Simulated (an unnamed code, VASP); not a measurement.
## FeS2 (Marcasite) in two plane-wave programs

One calculation is typed for both programs; each brings its own data sets and cutoff. How far apart do they land?

Calculated with the unnamed code; plane waves, with VASP 6.6.1 beside it; band structure at PBE, DFT+U.

The database entry behind the starting cell differs from later determinations by our own check (an axis about 0.6 % short against later determinations), so it need not match the best structure at ambient conditions.

In doubt: warnings of the run leave room for a lower electronic state, so energies may not be the lowest and differences between runs may mislead.

## 1. The structure

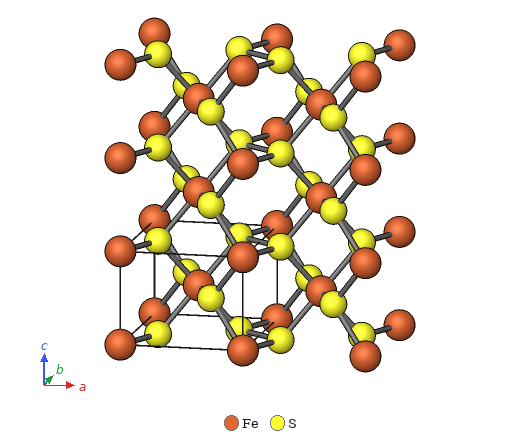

The cell as given, slightly off an axis (iron orange, sulfur yellow). 2×1×3 cells are drawn. Some periodic images of atoms are drawn too.

## 2. VASP: band structure, PBE, DFT+U

Levels along a path test the potential and the projectors away from the mesh points.

Lines of VASP's logs that name or quote its potential files are left out.

The input, INCAR:

```
SYSTEM = FeS2
PREC = Accurate
ENCUT = 340
EDIFF = 1E-08
NELM = 100
ISMEAR = 0
SIGMA = 0.01
LREAL = .FALSE.
ALGO = Normal
GGA = PE
NBANDS = 29
ISPIN = 2
MAGMOM = 3 -3 0 0 0 0
LDAU = .TRUE.
LDAUTYPE = 2
LDAUL = 2 -1
LDAUU = 5 0
LDAUJ = 0 0
LDAUPRINT = 1
LASPH = .TRUE.
LMAXMIX = 4
LORBIT = 11
LWAVE = .TRUE.
LCHARG = .FALSE.
KPAR = 8
```

The input, POSCAR:

```
FeS2
1.0
    4.4400000000      0.0000000000      0.0000000000
    0.0000000000      5.3900000000      0.0000000000
    0.0000000000      0.0000000000      3.3700000000
Fe S
2 4
Direct
    0.0000000000      0.0000000000      0.0000000000
    0.5000000000      0.5000000000      0.5000000000
    0.2030000000      0.3750000000      0.0000000000
    0.2970000000      0.8750000000      0.5000000000
    0.7970000000      0.6250000000      0.0000000000
    0.7030000000      0.1250000000      0.5000000000
```

The input, KPOINTS:

```
Automatic mesh
0
Gamma
4 4 4
0 0 0
```

The input, KPOINTS_OPT:

```
Line mode
12
Line-mode
Reciprocal
  0.00000000   0.00000000   0.00000000 GAMMA
  0.00000000   0.00000000   0.50000000 X

  0.00000000   0.00000000   0.50000000 X
  0.50000000   0.00000000   0.50000000 S

  0.50000000   0.00000000   0.50000000 S
  0.50000000   0.00000000   0.00000000 Y

  0.50000000   0.00000000   0.00000000 Y
  0.00000000   0.00000000   0.00000000 GAMMA

  0.00000000   0.00000000   0.00000000 GAMMA
  0.00000000   0.50000000   0.00000000 Z

  0.00000000   0.50000000   0.00000000 Z
  0.00000000   0.50000000   0.50000000 U

  0.00000000   0.50000000   0.50000000 U
  0.50000000   0.50000000   0.50000000 R

  0.50000000   0.50000000   0.50000000 R
  0.50000000   0.50000000   0.00000000 T

  0.50000000   0.50000000   0.00000000 T
  0.00000000   0.50000000   0.00000000 Z

  0.50000000   0.00000000   0.00000000 Y
  0.50000000   0.50000000   0.00000000 T

  0.00000000   0.50000000   0.50000000 U
  0.00000000   0.00000000   0.50000000 X

  0.50000000   0.00000000   0.50000000 S
  0.50000000   0.50000000   0.50000000 R
```

The projector-augmented-wave data sets are Fe_GW and S_GW (PBE family, release 64).

Command:

```bash
$ mpirun -np 8 vasp_std
```

Numbers of over 12 decimals in the logs are rounded to 6 here.

The program printed:

```text
[banner, memory and clock lines left out]
running    8 mpi-ranks, on    1 nodes
 distrk:  each k-point on    1 cores,    8 groups
 distr:  one band on    1 cores,    1 groups

 POSCAR found type information on POSCAR FeS
 POSCAR found :  2 types and       6 ions
|                                                                             |
|           W    W    AA    RRRRR   N    N  II  N    N   GGGG   !!!           |
|           W    W   A  A   R    R  NN   N  II  NN   N  G    G  !!!           |
|           W    W  A    A  R    R  N N  N  II  N N  N  G       !!!           |
|           W WW W  AAAAAA  RRRRR   N  N N  II  N  N N  G  GGG   !            |
|           WW  WW  A    A  R   R   N   NN  II  N   NN  G    G                |
|           W    W  A    A  R    R  N    N  II  N    N   GGGG   !!!           |
|                                                                             |
|     For optimal performance we recommend to set                             |
|       NCORE = 2 up to number-of-cores-per-socket                            |
|     NCORE specifies how many cores store one orbital (NPAR=cpu/NCORE).      |
|     This setting can greatly improve the performance of VASP for DFT.       |
|     The default, NCORE=1 might be grossly inefficient on modern             |
|     multi-core architectures or massively parallel machines. Do your        |
|     Unfortunately you need to use the default for GW and RPA                |
|     calculations (for HF NCORE is supported but not extensively tested      |
|     yet).                                                                   |
|                                                                             |

 LDA part: xc-table for (Slater+PW92), standard interpolation
 POSCAR, INCAR and KPOINTS ok, starting setup
 FFT: planning ... GRIDC
 FFT: planning ... GRID_SOFT
 FFT: planning ... GRID
 WAVECAR not read
 entering main loop
       N       E                     dE             d eps       ncg     rms          rms(c)
DAV:   1     0.279804733555E+03    0.27980E+03   -0.14480E+04  3428   0.103E+03
DAV:   2     0.394626651249E+01   -0.27586E+03   -0.26484E+03  3137   0.301E+02
DAV:   3    -0.269985824804E+02   -0.30945E+02   -0.29242E+02  4412   0.111E+02
DAV:   4    -0.290859845205E+02   -0.20874E+01   -0.20735E+01  5187   0.306E+01
DAV:   5    -0.291438226558E+02   -0.57838E-01   -0.57777E-01  4548   0.494E+00    0.341E+01
DAV:   6    -0.322455668582E+02   -0.31017E+01   -0.82200E+01  4927   0.146E+02    0.434E+01
DAV:   7    -0.259736589360E+02    0.62719E+01   -0.37005E+01  3700   0.108E+02    0.138E+01
DAV:   8    -0.267250478460E+02   -0.75139E+00   -0.58269E+00  4865   0.166E+01    0.148E+01
DAV:   9    -0.268714784640E+02   -0.14643E+00   -0.17932E+00  4881   0.105E+01    0.853E+00
DAV:  10    -0.269659082893E+02   -0.94430E-01   -0.86068E-01  4503   0.834E+00    0.372E+00
DAV:  11    -0.270246050249E+02   -0.58697E-01   -0.15273E-01  4053   0.336E+00    0.122E+00
DAV:  12    -0.270331401926E+02   -0.85352E-02   -0.27023E-02  4473   0.224E+00    0.645E-01
DAV:  13    -0.270408188969E+02   -0.76787E-02   -0.19496E-02  4182   0.108E+00    0.639E-01
DAV:  14    -0.270465080792E+02   -0.56892E-02   -0.34753E-02  3978   0.138E+00    0.366E-01
[...]
DAV:  27    -0.270482252209E+02   -0.58209E-05   -0.14397E-04  4347   0.554E-02    0.448E-03
DAV:  28    -0.270482273213E+02   -0.21004E-05   -0.27948E-06  3790   0.158E-02    0.171E-03
DAV:  29    -0.270482276330E+02   -0.31169E-06   -0.78818E-06  4291   0.138E-02    0.149E-03
DAV:  30    -0.270482277572E+02   -0.12425E-06   -0.73859E-06  4239   0.128E-02    0.103E-03
DAV:  31    -0.270482278219E+02   -0.64661E-07   -0.21560E-06  4785   0.667E-03    0.684E-04
DAV:  32    -0.270482278705E+02   -0.48682E-07   -0.22242E-07  4034   0.286E-03    0.276E-04
DAV:  33    -0.270482278657E+02    0.48021E-08   -0.11185E-07  3530   0.158E-03    0.282E-04
DAV:  34    -0.270482278642E+02    0.15416E-08   -0.53113E-09  2327   0.641E-04
   1 F= -.27048228E+02 E0= -.27048228E+02  d E =-.470764E-13  mag=     0.0000
 Start KPOINTS_OPT (optional k-point list driver)
k-point batch [1-27\144]
       N       E                     dE             ncg
DAV:   1     0.970698046707E+04   -0.13470E+05     3436
DAV:   2     0.267237366849E+04   -0.70346E+04     3157
DAV:   3     0.190883502240E+04   -0.76354E+03     4134
DAV:   4     0.186179097444E+04   -0.47044E+02     4945
DAV:   5     0.186036275534E+04   -0.14282E+01     4586
DAV:   6     0.186032836487E+04   -0.34390E-01     4806
DAV:   7     0.186032668286E+04   -0.16820E-02     5096
DAV:   8     0.186032664746E+04   -0.35400E-04     4673
DAV:   9     0.186032664506E+04   -0.23997E-05     5018
DAV:  10     0.186032664491E+04   -0.15171E-06     3734
DAV:  11     0.186032664489E+04   -0.12258E-07     2505
DAV:  12     0.186032664489E+04   -0.18420E-08     2400
[...]
k-point batch [136-144\144]
       N       E                     dE             ncg
DAV:   1     0.225812981892E+05   -0.78881E+04     1164
DAV:   2     0.202625388612E+05   -0.23188E+04     1069
DAV:   3     0.200040256945E+05   -0.25851E+03     1448
DAV:   4     0.199889385941E+05   -0.15087E+02     1643
DAV:   5     0.199884484147E+05   -0.49018E+00     1544
DAV:   6     0.199884350406E+05   -0.13374E-01     1579
DAV:   7     0.199884342773E+05   -0.76328E-03     1712
DAV:   8     0.199884342526E+05   -0.24747E-04     1616
DAV:   9     0.199884342512E+05   -0.14335E-05     1619
DAV:  10     0.199884342510E+05   -0.11720E-06     1216
DAV:  11     0.199884342510E+05   -0.11623E-07      915
DAV:  12     0.199884342510E+05   -0.89494E-09      864
 writing wavefunctions
```

Parts of OUTCAR (step 2):

```text
ion  position               nearest neighbor table
   1  0.000  0.000  0.000-   3 2.21   5 2.21   4 2.24   6 2.24   4 2.24   6 2.24
   2  0.500  0.500  0.500-   4 2.21   6 2.21   5 2.24   3 2.24   3 2.24   5 2.24
   3  0.203  0.375  0.000-   1 2.21   2 2.24   2 2.24   5 2.25
   4  0.297  0.875  0.500-   2 2.21   1 2.24   1 2.24   6 2.25
   5  0.797  0.625  0.000-   1 2.21   2 2.24   2 2.24   3 2.25
   6  0.703  0.125  0.500-   2 2.21   1 2.24   1 2.24   4 2.25

  LATTYP: Found a simple orthorhombic cell.
 ALAT       =     3.3700000000
 B/A-ratio  =     1.3175074184
 C/A-ratio  =     1.5994065282

 Subroutine GETGRP returns: Found  8 space group operations
 (whereof  4 operations were pure point group operations)

The static configuration has the point symmetry C_2h.
 The point group associated with its full space group is D_2h.

 Found     27 irreducible k-points:

   k-points           NKPTS =     27   k-points in BZ     NKDIM =     27   number of bands    NBANDS=     29

   dimension x,y,z NGX =    28 NGY =   32 NGZ =   20
   dimension x,y,z NGXF=    56 NGYF=   64 NGZF=   40

   ENCUT  =  340.0 eV  24.99 Ry    5.00 a.u.   6.68  8.10  5.07*2*pi/ulx,y,z

   NELECT =      40.0000    total number of electrons

 k-points in reciprocal lattice and weights: Automatic mesh
   0.00000000  0.00000000  0.00000000       0.016
   0.25000000  0.00000000  0.00000000       0.031
   0.50000000  0.00000000  0.00000000       0.016
   0.00000000  0.25000000  0.00000000       0.031
   0.25000000  0.25000000  0.00000000       0.062
   0.50000000  0.25000000  0.00000000       0.031
   0.00000000  0.50000000  0.00000000       0.016
   0.25000000  0.50000000  0.00000000       0.031
   0.50000000  0.50000000  0.00000000       0.016
[...]
0.25000000  0.50000000  0.50000000       0.031
   0.50000000  0.50000000  0.50000000       0.016

atom =   1  type =  1  l = 2

 onsite density matrix

spin component  1

  1.0057  0.0000 -0.0279  0.0000 -0.0511
  0.0000  0.9890  0.0000 -0.0454  0.0000
 -0.0279  0.0000  1.0107  0.0000  0.0382
  0.0000 -0.0454  0.0000  1.0610  0.0000
 -0.0511  0.0000  0.0382  0.0000  1.0011

spin component  2

  0.3588  0.0000 -0.1886  0.0000  0.2828
  0.0000  0.1719  0.0000 -0.0539  0.0000
 -0.1886  0.0000  0.2019  0.0000 -0.0841
  0.0000 -0.0539  0.0000  0.2537  0.0000
  0.2828  0.0000 -0.0841  0.0000  0.6375

 occupancies and eigenvectors

  o =  0.0569  v =  0.0000  0.0000  0.0000  0.0000  0.0000 -0.6534  0.0000 -0.7264  0.0000  0.2130      0.0000  0.0000  0.0000  0.0000  0.0000  0.0000  0.0000  0.0000  0.0000  0.0000
  o =  0.1451  v =  0.0000  0.0000  0.0000  0.0000  0.0000 -0.0000 -0.8956 -0.0000 -0.4448 -0.0000      0.0000  0.0000  0.0000  0.0000  0.0000  0.0000  0.0000  0.0000  0.0000  0.0000
  o =  0.2805  v =  0.0000  0.0000  0.0000  0.0000  0.0000  0.0000 -0.4448 -0.0000  0.8956 -0.0000      0.0000  0.0000  0.0000  0.0000  0.0000  0.0000  0.0000  0.0000  0.0000  0.0000
  o =  0.2820  v =  0.0000  0.0000  0.0000  0.0000  0.0000  0.5231  0.0000 -0.6367 -0.0000 -0.5666      0.0000  0.0000  0.0000  0.0000  0.0000  0.0000  0.0000  0.0000  0.0000  0.0000
  o =  0.8592  v =  0.0000  0.0000  0.0000  0.0000  0.0000 -0.5472  0.0000  0.2588 -0.0000 -0.7960      0.0000  0.0000  0.0000  0.0000  0.0000  0.0000  0.0000  0.0000  0.0000  0.0000
  o =  0.9504  v = -0.6065 -0.0000  0.2059 -0.0000 -0.7680  0.0000  0.0000  0.0000  0.0000  0.0000      0.0000  0.0000  0.0000  0.0000  0.0000  0.0000  0.0000  0.0000  0.0000  0.0000
  o =  0.9670  v = -0.0000  0.9002  0.0000  0.4354 -0.0000  0.0000  0.0000  0.0000  0.0000  0.0000      0.0000  0.0000  0.0000  0.0000  0.0000  0.0000  0.0000  0.0000  0.0000  0.0000
  o =  0.9827  v = -0.5375  0.0000 -0.8180  0.0000  0.2052  0.0000  0.0000  0.0000  0.0000  0.0000      0.0000  0.0000  0.0000  0.0000  0.0000  0.0000  0.0000  0.0000  0.0000  0.0000
  o =  1.0830  v = -0.0000  0.4354  0.0000 -0.9002  0.0000  0.0000  0.0000  0.0000  0.0000  0.0000      0.0000  0.0000  0.0000  0.0000  0.0000  0.0000  0.0000  0.0000  0.0000  0.0000
[...]
o =  0.2805  v = -0.0000 -0.4448 -0.0000 -0.8956 -0.0000  0.0000  0.0000  0.0000  0.0000  0.0000      0.0000  0.0000  0.0000  0.0000  0.0000  0.0000  0.0000  0.0000  0.0000  0.0000
  o =  0.2820  v = -0.5231  0.0000 -0.6367  0.0000 -0.5666  0.0000  0.0000  0.0000  0.0000  0.0000      0.0000  0.0000  0.0000  0.0000  0.0000  0.0000  0.0000  0.0000  0.0000  0.0000
  o =  0.8592  v = -0.5472 -0.0000 -0.2588 -0.0000  0.7960  0.0000  0.0000  0.0000  0.0000  0.0000      0.0000  0.0000  0.0000  0.0000  0.0000  0.0000  0.0000  0.0000  0.0000  0.0000
  o =  0.9504  v =  0.0000  0.0000  0.0000  0.0000  0.0000 -0.6065  0.0000 -0.2059 -0.0000  0.7680      0.0000  0.0000  0.0000  0.0000  0.0000  0.0000  0.0000  0.0000  0.0000  0.0000
  o =  0.9670  v =  0.0000  0.0000  0.0000  0.0000  0.0000 -0.0000 -0.9002 -0.0000  0.4354  0.0000      0.0000  0.0000  0.0000  0.0000  0.0000  0.0000  0.0000  0.0000  0.0000  0.0000
  o =  0.9827  v =  0.0000  0.0000  0.0000  0.0000  0.0000 -0.5375 -0.0000  0.8180  0.0000 -0.2052      0.0000  0.0000  0.0000  0.0000  0.0000  0.0000  0.0000  0.0000  0.0000  0.0000
  o =  1.0830  v =  0.0000  0.0000  0.0000  0.0000  0.0000 -0.0000 -0.4354 -0.0000 -0.9002 -0.0000      0.0000  0.0000  0.0000  0.0000  0.0000  0.0000  0.0000  0.0000  0.0000  0.0000
  o =  1.0843  v =  0.0000  0.0000  0.0000  0.0000  0.0000 -0.5859  0.0000 -0.5372  0.0000 -0.6067      0.0000  0.0000  0.0000  0.0000  0.0000  0.0000  0.0000  0.0000  0.0000  0.0000

 average (electrostatic) potential at core
       1 -41.5800       2 -41.5800       3 -87.4775       4 -87.4775       5 -87.4775
       6 -87.4775

 E-fermi :   8.4035

 spin component 1
 k-point     1 :       0.0000    0.0000    0.0000
  band No.  band energies     occupation
    ...
     16       5.4513      1.00000
     17       6.3611      1.00000
     18       6.6484      1.00000
     19       7.3837      1.00000
     20       8.1205      1.00000
     21       9.2543      0.00000
     22       9.7209      0.00000
     23      10.8056      0.00000
     24      10.8204      0.00000
     25      11.9129      0.00000
    ...

 k-point     2 :       0.2500    0.0000    0.0000
  band No.  band energies     occupation
    ...
     16       5.4930      1.00000
     17       6.4425      1.00000
     18       7.1430      1.00000
     19       7.8517      1.00000
     20       7.9142      1.00000
     21       9.4051      0.00000
     22       9.7788      0.00000
     23      10.1752      0.00000
     24      10.3577      0.00000
     25      11.4008      0.00000
    ...

 k-point     3 :       0.5000    0.0000    0.0000
  band No.  band energies     occupation
    ...
     15       5.4974      1.00000
     16       6.3419      1.00000
     17       6.3813      1.00000
     18       6.4714      1.00000
     19       8.0712      1.00000
     20       8.8235      0.00000
     21       9.4330      0.00000
     22       9.5244      0.00000
     23       9.9068      0.00000
     24      10.1738      0.00000
    ...

 k-point     4 :       0.0000    0.2500    0.0000
  band No.  band energies     occupation
    ...
     15       5.4248      1.00000
     16       5.4920      1.00000
     17       6.1393      1.00000
     18       6.1893      1.00000
     19       7.2766      1.00000
     20       8.6816      0.00000
     21       8.9624      0.00000
     22       9.7477      0.00000
     23      10.2630      0.00000
     24      10.4909      0.00000
    ...

 k-point     5 :       0.2500    0.2500    0.0000
  band No.  band energies     occupation
    ...
     16       5.8008      1.00000
     17       6.3820      1.00000
     18       6.5234      1.00000
     19       7.8091      1.00000
     20       7.9353      1.00000
     21       9.3787      0.00000
     22       9.6872      0.00000
     23      10.4185      0.00000
     24      10.5444      0.00000
     25      11.3655      0.00000
    ...

 k-point     6 :       0.5000    0.2500    0.0000
  band No.  band energies     occupation
    ...
     16       6.2206      1.00000
     17       6.3908      1.00000
     18       6.5099      1.00000
     19       7.5309      1.00000
     20       7.8539      1.00000
     21       9.6113      0.00000
     22       9.9519      0.00000
     23      10.1410      0.00000
     24      10.3760      0.00000
     25      11.0552      0.00000
    ...

  Total       14.0459580     15.3243902     15.5725854     -0.0000000      0.0000000      0.0000000
  in kB      279.0360470    304.4332950    309.3639244     -0.0000000      0.0000000      0.0000000
  external PRESSURE =     297.6110888 kB  Pullay stress =       0.0000000 kB

  energy-cutoff  :      340.00
  volume of cell :       80.65
      direct lattice vectors                 reciprocal lattice vectors
     4.440000000  0.000000000  0.000000000     0.225225225  0.000000000  0.000000000
     0.000000000  5.390000000  0.000000000     0.000000000  0.185528757  0.000000000
     0.000000000  0.000000000  3.370000000     0.000000000  0.000000000  0.296735905

 POSITION                                       TOTAL-FORCE (eV/Angst)
 -----------------------------------------------------------------------------------
      0.00000      0.00000      0.00000         0.000000     -0.000000      0.000000
      2.22000      2.69500      1.68500         0.000000     -0.000000      0.000000
      0.90132      2.02125      0.00000        -2.056423      0.843109      0.000000
      1.31868      4.71625      1.68500         2.056423      0.843109      0.000000
      3.53868      3.36875      0.00000         2.056423     -0.843109      0.000000
      3.12132      0.67375      1.68500        -2.056423     -0.843109     -0.000000
 -----------------------------------------------------------------------------------
    total drift:                                0.000000      0.000000      0.000000

  FREE ENERGIE OF THE ION-ELECTRON SYSTEM (eV)
  ---------------------------------------------------
  free  energy   TOTEN  =       -27.0482278642 eV

  energy  without entropy=      -27.0482278642  energy(sigma->0) =      -27.04822786

 total charge
# of ion       s       p       d       f       tot
--------------------------------------------------
    1        0.435   0.663   6.641   0.029   7.769
    2        0.435   0.663   6.641   0.029   7.769
    3        1.354   2.338   0.098   0.000   3.790
    4        1.354   2.338   0.098   0.000   3.790
    5        1.354   2.338   0.098   0.000   3.790
    6        1.354   2.338   0.098   0.000   3.790
--------------------------------------------------
tot          6.285  10.679  13.676   0.057  30.699

 magnetization (x)
# of ion       s       p       d       f       tot
--------------------------------------------------
    1        0.025   0.022   3.422   0.001   3.470
    2       -0.025  -0.022  -3.422  -0.001  -3.470
    3       -0.005   0.010  -0.002   0.000   0.002
    4        0.005  -0.010   0.002   0.000  -0.002
    5       -0.005   0.010  -0.002   0.000   0.002
    6        0.005  -0.010   0.002   0.000  -0.002
--------------------------------------------------
tot          0.000   0.000  -0.000   0.000  -0.000

[... 2 further parts left out ...]
```

The run ends at a pressure of 29.76 GPa, with forces up to 2.2 eV/Å.

(Part 1 of 2 ends here.)

[Lines on the potential files, build, host, timing and source positions are cut from VASP's logs without a mark.]

[Logs are printed without paths, hosts, clocks, repeated set-up lines and the standing remarks that a program may print on its own settings, such as how far it seeks lower states.]

[Hosts, paths, dates, database ids (printed as entryN), source tags and the programs' standing remarks are cut or masked in the printed files.]
